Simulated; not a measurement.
BSiH$_{5}$SO$_{2}$: molecular dynamics (part 1 of 2)

System: BSiH$_{5}$SO$_{2}$, SMILES OB(S)O[SiH3].
Method: RKS revPBE-d3bj/6-31G*.

The geometry comes from this level: PBE0-D4/def2-TZVP.

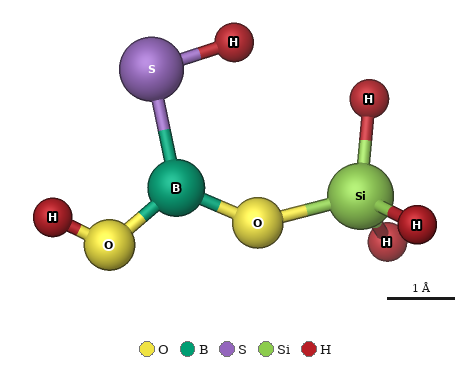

**Figure 1.** The structure as given in the input (ball-and-stick view, seen at a tilt).

The input
```yaml
crystal:
  periodic: [false, false, false]
  atoms:
    - {symbol: O, position_ang: [-1.475763, 0.045995, -1.952745]}
    - {symbol: B, position_ang: [-0.421918, -0.027041, -1.098998]}
    - {symbol: S, position_ang: [1.262488, -0.277380, -1.786274]}
    - {symbol: O, position_ang: [-0.687680, 0.092338, 0.221341]}
    - {symbol: Si, position_ang: [0.025453, 0.105824, 1.695984]}
    - {symbol: H, position_ang: [-1.244416, -0.042903, -2.879013]}
    - {symbol: H, position_ang: [1.915935, -0.279588, -0.614478]}
    - {symbol: H, position_ang: [-0.252445, 1.408835, 2.344020]}
    - {symbol: H, position_ang: [-0.536781, -1.001525, 2.503847]}
    - {symbol: H, position_ang: [1.498226, -0.075857, 1.569316]}
basis:
  gaussian: {orbitals: "6-31G*"}
hamiltonian: {xc: {name: revPBE}, dispersion: d3bj}
md: {timestep: 0.5 fs, n_steps: 30, ensemble: nvt_langevin, temperature: 700, initial_velocities: maxwell_boltzmann, friction: 0.01, seed: 232}
```

Hardware: 4 threads of AMD EPYC, 15 GiB of memory available, shared host.

Launch command:
```bash
dft run in.yaml --threads 4 --pin off --events-out ev --progress --plain --max-ram 10444MiB
```

What the program printed
```
Functional definition: revPBE
  name "revPBE"
  cite "Zhang & Yang, Phys. Rev. Lett. 80, 890 (1998) doi:10.1103/PhysRevLett.80.890"
  cite "Perdew, Burke & Ernzerhof, Phys. Rev. Lett. 77, 3865 (1996) doi:10.1103/PhysRevLett.77.3865"
  parameter kappa = 1.245
  parameter beta = 0.06672455060314922
  exchange = pbe_x(kappa = kappa, mu = beta*pi^2/3)
  correlation = pbe_c(beta = beta)
1055 factors; their error is unknown
mean field evaluation 1: about -23554.5013 eV, gradient 6.8e1 eV
mean field evaluation 2: about -23521.3102 eV, gradient 1.5e2 eV
mean field evaluation 4: about -23562.2733 eV, gradient 8.7e0 eV
mean field evaluation 8: about -23562.4473 eV, gradient 2.2e-1 eV
mean field evaluation 16: about -23562.3721 eV, gradient 1.1e-4 eV
mean field -23562.37212011 eV, -865.9012042646 hartree, gradient 1.1e-5 eV, S^2 0.000000; 0 other end points of the search recorded, 0 dependent functions left out
the calculation of the forces begins
reference -23562.37216587 eV, -865.9012059462 hartree; 28, 28 occupied and 65, 65 virtual orbitals, 1055 factors
md step     0: t =     0.00 fs  T =   630.0 K  F+E_penalty+E_count = -23562.92098420 eV  E_kin = 0.814338 eV  (28 SCF iters)
these checks for a lower state are left out or cut short: starts, cluster_reference, orbital_swaps, neighbouring_geometries, increment
1055 factors; their error is unknown
mean field -23562.34982189 eV, -865.9003848200 hartree, gradient 2.1e-5 eV, S^2 0.000000; 0 other end points of the search recorded, 0 dependent functions left out
the calculation of the forces begins
reference -23562.34986760 eV, -865.9003865000 hartree; 28, 28 occupied and 65, 65 virtual orbitals, 1055 factors
md step     1: t =     0.50 fs  T =   653.0 K  F+E_penalty+E_count = -23562.89907264 eV  E_kin = 0.844043 eV  (30 SCF iters, 3 dispersion substeps)
[... from here on the SCF iterations and repeated set-up lines of each step are left out, up to the last step ...]
md step     2: t =     1.00 fs  T =   644.8 K  F+E_penalty+E_count = -23562.84596031 eV  E_kin = 0.833445 eV  (30 SCF iters, 3 dispersion substeps)
md step     3: t =     1.50 fs  T =   605.1 K  F+E_penalty+E_count = -23562.76983186 eV  E_kin = 0.782147 eV  (30 SCF iters, 3 dispersion substeps)
md step     4: t =     2.00 fs  T =   543.3 K  F+E_penalty+E_count = -23562.68079858 eV  E_kin = 0.702223 eV  (31 SCF iters, 3 dispersion substeps)
md step     5: t =     2.50 fs  T =   523.6 K  F+E_penalty+E_count = -23562.58581464 eV  E_kin = 0.676825 eV  (29 SCF iters, 3 dispersion substeps)
md step     6: t =     3.00 fs  T =   462.4 K  F+E_penalty+E_count = -23562.48732658 eV  E_kin = 0.597740 eV  (31 SCF iters, 3 dispersion substeps)
md step     7: t =     3.50 fs  T =   366.2 K  F+E_penalty+E_count = -23562.39175057 eV  E_kin = 0.473354 eV  (31 SCF iters, 3 dispersion substeps)
md step     8: t =     4.00 fs  T =   288.7 K  F+E_penalty+E_count = -23562.30660534 eV  E_kin = 0.373132 eV  (31 SCF iters, 3 dispersion substeps)
md step     9: t =     4.50 fs  T =   239.1 K  F+E_penalty+E_count = -23562.24084474 eV  E_kin = 0.309055 eV  (31 SCF iters, 3 dispersion substeps)
md step    10: t =     5.00 fs  T =   208.7 K  F+E_penalty+E_count = -23562.20219686 eV  E_kin = 0.269754 eV  (31 SCF iters, 3 dispersion substeps)
md step    11: t =     5.50 fs  T =   237.4 K  F+E_penalty+E_count = -23562.19254646 eV  E_kin = 0.306867 eV  (31 SCF iters, 3 dispersion substeps)
md step    12: t =     6.00 fs  T =   254.2 K  F+E_penalty+E_count = -23562.21072931 eV  E_kin = 0.328622 eV  (30 SCF iters, 3 dispersion substeps)
md step    13: t =     6.50 fs  T =   301.7 K  F+E_penalty+E_count = -23562.25423377 eV  E_kin = 0.390025 eV  (31 SCF iters, 3 dispersion substeps)
md step    14: t =     7.00 fs  T =   353.0 K  F+E_penalty+E_count = -23562.31583037 eV  E_kin = 0.456301 eV  (31 SCF iters, 3 dispersion substeps)
md step    15: t =     7.50 fs  T =   418.5 K  F+E_penalty+E_count = -23562.38259300 eV  E_kin = 0.541012 eV  (31 SCF iters, 3 dispersion substeps)
md step    16: t =     8.00 fs  T =   491.3 K  F+E_penalty+E_count = -23562.44648636 eV  E_kin = 0.635116 eV  (31 SCF iters, 3 dispersion substeps)
md step    17: t =     8.50 fs  T =   564.6 K  F+E_penalty+E_count = -23562.49967205 eV  E_kin = 0.729743 eV  (31 SCF iters, 3 dispersion substeps)
md step    18: t =     9.00 fs  T =   583.3 K  F+E_penalty+E_count = -23562.53826169 eV  E_kin = 0.753960 eV  (29 SCF iters, 3 dispersion substeps)
md step    19: t =     9.50 fs  T =   610.9 K  F+E_penalty+E_count = -23562.56129467 eV  E_kin = 0.789592 eV  (30 SCF iters, 3 dispersion substeps)
md step    20: t =    10.00 fs  T =   616.7 K  F+E_penalty+E_count = -23562.56679493 eV  E_kin = 0.797166 eV  (30 SCF iters, 3 dispersion substeps)
md step    21: t =    10.50 fs  T =   586.6 K  F+E_penalty+E_count = -23562.55901923 eV  E_kin = 0.758189 eV  (30 SCF iters, 3 dispersion substeps)
md step    22: t =    11.00 fs  T =   566.1 K  F+E_penalty+E_count = -23562.53260810 eV  E_kin = 0.731707 eV  (29 SCF iters, 3 dispersion substeps)
md step    23: t =    11.50 fs  T =   542.1 K  F+E_penalty+E_count = -23562.48218978 eV  E_kin = 0.700669 eV  (30 SCF iters, 3 dispersion substeps)
md step    24: t =    12.00 fs  T =   473.2 K  F+E_penalty+E_count = -23562.41631423 eV  E_kin = 0.611707 eV  (29 SCF iters, 3 dispersion substeps)
md step    25: t =    12.50 fs  T =   429.6 K  F+E_penalty+E_count = -23562.34693763 eV  E_kin = 0.555300 eV  (29 SCF iters, 3 dispersion substeps)
md step    26: t =    13.00 fs  T =   381.4 K  F+E_penalty+E_count = -23562.28186348 eV  E_kin = 0.492957 eV  (30 SCF iters, 3 dispersion substeps)
md step    27: t =    13.50 fs  T =   362.1 K  F+E_penalty+E_count = -23562.23444077 eV  E_kin = 0.468088 eV  (31 SCF iters, 3 dispersion substeps)
md step    28: t =    14.00 fs  T =   351.8 K  F+E_penalty+E_count = -23562.22646737 eV  E_kin = 0.454737 eV  (31 SCF iters, 3 dispersion substeps)
md step    29: t =    14.50 fs  T =   398.6 K  F+E_penalty+E_count = -23562.27391688 eV  E_kin = 0.515208 eV  (31 SCF iters, 3 dispersion substeps)
these checks for a lower state are left out or cut short: starts, cluster_reference, orbital_swaps, neighbouring_geometries, increment
1055 factors; their error is unknown
mean field -23561.79906402 eV, -865.8801448418 hartree, gradient 2.1e-5 eV, S^2 0.000000; 0 other end points of the search recorded, 0 dependent functions left out
the calculation of the forces begins
reference -23561.79910873 eV, -865.8801464848 hartree; 28, 28 occupied and 65, 65 virtual orbitals, 1055 factors
1055 factors; their error is unknown
mean field evaluation 256: about -23561.8740 eV, gradient 9.6e-1 eV
mean field -23561.79906402 eV, -865.8801448418 hartree, gradient 2.1e-5 eV, S^2 0.000000; 1 other end points of the search recorded, 0 dependent functions left out
the calculation of the forces begins
reference -23561.79910873 eV, -865.8801464848 hartree; 28, 28 occupied and 65, 65 virtual orbitals, 1055 factors
md step    30: t =    15.00 fs  T =   465.6 K  F+E_penalty+E_count = -23562.36387525 eV  E_kin = 0.601844 eV  (29 SCF iters, 3 dispersion substeps)
```

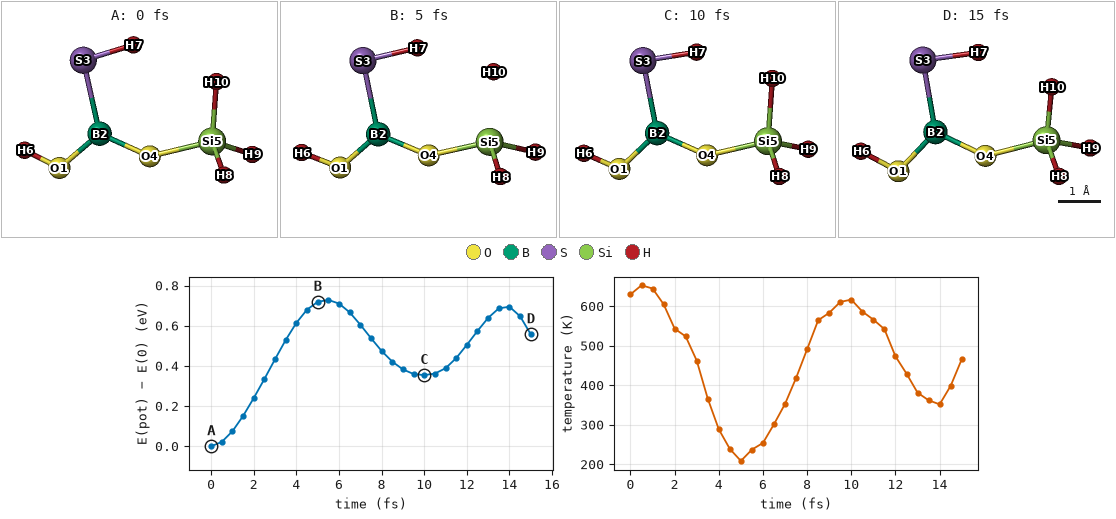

**Figure 2.** Frames of the molecular dynamics (ball-and-stick, seen at a tilt) above the curves, on which the letters mark them. The trajectory kept here has 31 frames over 15 fs. The temperature starts at 630 K, ranges from 209 to 653 K and averages 490 K over the second half. The potential energy ends 0.557 eV above its first value. After an unweighted best fit of the last frame on the first, the root-mean-square displacement is 0.15 Å, and H7 has moved furthest (0.31 Å).

```
Total energy: -23562.36391996 eV, -865.9009029145 hartree
Atom 0 at    -1.559725    -0.041550    -1.889072 Å, force     1.353934     0.306893    -2.687287 eV/Å
Atom 1 at    -0.403376    -0.080865    -1.134450 Å, force    -1.828906     0.228155     0.419078 eV/Å
Atom 2 at     1.278791    -0.246125    -1.721241 Å, force     1.093990    -0.241601    -0.269046 eV/Å
Atom 3 at    -0.697492     0.051710     0.186837 Å, force    -0.517813    -0.255078    -0.252455 eV/Å
Atom 4 at     0.033625     0.125721     1.629038 Å, force    -2.883829     0.090303     1.865884 eV/Å
Atom 5 at    -1.220381     0.044607    -2.853650 Å, force    -1.069888    -0.314738     1.463435 eV/Å
Atom 6 at     1.695077    -0.417954    -0.431666 Å, force     0.349431     0.063354    -0.350406 eV/Å
Atom 7 at    -0.371914     1.390316     2.277970 Å, force    -0.075274     0.316457     0.200305 eV/Å
Atom 8 at    -0.333723    -1.015896     2.516862 Å, force    -0.227663    -0.146724    -0.000152 eV/Å
Atom 9 at     1.380348     0.077048     1.557556 Å, force     3.806016    -0.047022    -0.389356 eV/Å
Dipole moment:     0.222593     0.015164    -0.012055 e Å
```

Trajectory as extended XYZ (Å, eV, eV/Å), 20 of the 31 frames kept, from step=0 to step=30
```
10
Properties=species:S:1:pos:R:3:forces:R:3 step=0 time_fs=0.0 energy=-23562.92098 temperature=630.0
O    -1.4758    0.0460   -1.9527   -0.9420   0.1348   0.3253
B    -0.4219   -0.0270   -1.0990    0.2892  -0.0507  -0.2936
S     1.2625   -0.2774   -1.7863    0.2967  -0.0698  -0.4957
O    -0.6877    0.0923    0.2213   -0.6215   0.0645  -0.1207
Si    0.0255    0.1058    1.6960    0.2676   0.0107   0.6172
H    -1.2444   -0.0429   -2.8790    0.2727  -0.0820  -0.7378
H     1.9159   -0.2796   -0.6145    0.2565  -0.0098   0.3254
H    -0.2524    1.4088    2.3440   -0.0302   0.2365   0.1636
H    -0.5368   -1.0015    2.5038   -0.0811  -0.2004   0.1925
H     1.4982   -0.0759    1.5693    0.2921  -0.0338   0.0238
10
Properties=species:S:1:pos:R:3:forces:R:3 step=2 time_fs=1.0 energy=-23562.84596 temperature=644.8
O    -1.4708    0.0380   -1.9458   -1.5998   0.2377   0.6614
B    -0.4277   -0.0260   -1.1019    0.8293  -0.1268  -0.0416
S     1.2614   -0.2757   -1.7829    0.3394  -0.0629  -0.3844
O    -0.6815    0.0927    0.2214   -0.8037   0.0470  -0.2904
Si    0.0224    0.1093    1.6888    1.1696  -0.8422   1.1106
H    -1.2600   -0.0219   -2.8662    0.4401  -0.1320  -1.3965
H     1.8996   -0.2978   -0.5973    0.2096  -0.0027   0.2108
H    -0.2586    1.4101    2.3252   -0.0497   0.3052   0.2478
H    -0.5289   -1.0507    2.5271    0.2183   0.4766  -0.2797
H     1.5638   -0.0732    1.5410   -0.7532   0.1001   0.1620
10
Properties=species:S:1:pos:R:3:forces:R:3 step=3 time_fs=1.5 energy=-23562.76983 temperature=605.1
O    -1.4685    0.0339   -1.9420   -1.8810   0.2578   0.5694
B    -0.4305   -0.0261   -1.1032    1.1141  -0.1606   0.0597
S     1.2608   -0.2748   -1.7813    0.3877  -0.0632  -0.2729
O    -0.6781    0.0926    0.2209   -0.8886   0.0361  -0.3352
Si    0.0209    0.1111    1.6852    1.5084  -1.1387   1.3515
H    -1.2648   -0.0111   -2.8631    0.4591  -0.1290  -1.4805
H     1.8903   -0.3060   -0.5859    0.1669   0.0030   0.1011
H    -0.2639    1.4139    2.3158   -0.0465   0.2905   0.2647
H    -0.5248   -1.0739    2.5388    0.3255   0.7549  -0.4720
H     1.5958   -0.0717    1.5301   -1.1455   0.1492   0.2142
10
Properties=species:S:1:pos:R:3:forces:R:3 step=5 time_fs=2.5 energy=-23562.58581 temperature=523.6
O    -1.4649    0.0258   -1.9339   -2.2754   0.2695  -0.2983
B    -0.4351   -0.0270   -1.1042    1.6434  -0.2139   0.2012
S     1.2594   -0.2728   -1.7783    0.5302  -0.0740   0.0507
O    -0.6721    0.0921    0.2206   -1.0643   0.0152  -0.4656
Si    0.0172    0.1143    1.6777    2.0198  -1.4422   1.8774
H    -1.2714    0.0063   -2.8678    0.3554  -0.1037  -0.9250
H     1.8742   -0.3212   -0.5597    0.0438   0.0218  -0.2114
H    -0.2756    1.4259    2.3025   -0.0139   0.1553   0.2364
H    -0.5177   -1.1129    2.5581    0.4620   1.1574  -0.7490
H     1.6555   -0.0685    1.5123   -1.7010   0.2146   0.2836
10
Properties=species:S:1:pos:R:3:forces:R:3 step=6 time_fs=3.0 energy=-23562.48733 temperature=462.4
O    -1.4634    0.0217   -1.9294   -2.4240   0.2795  -0.9514
B    -0.4369   -0.0279   -1.1042    1.8856  -0.2324   0.2519
S     1.2589   -0.2714   -1.7767    0.6110  -0.0846   0.2399
O    -0.6697    0.0917    0.2207   -1.1479   0.0061  -0.5339
Si    0.0156    0.1158    1.6739    2.1889  -1.4518   2.1384
H    -1.2735    0.0129   -2.8739    0.2654  -0.0998  -0.4177
H     1.8658   -0.3284   -0.5448   -0.0204   0.0349  -0.3914
H    -0.2804    1.4348    2.2986    0.0132   0.0328   0.1920
H    -0.5135   -1.1281    2.5641    0.4968   1.2853  -0.8326
H     1.6816   -0.0659    1.5035   -1.8686   0.2301   0.3048
```

Run time: the run behind this (10 atoms in its input) took 11 s on 4 threads of AMD EPYC 9R45. The machine was shared with other jobs. The program was a development build.
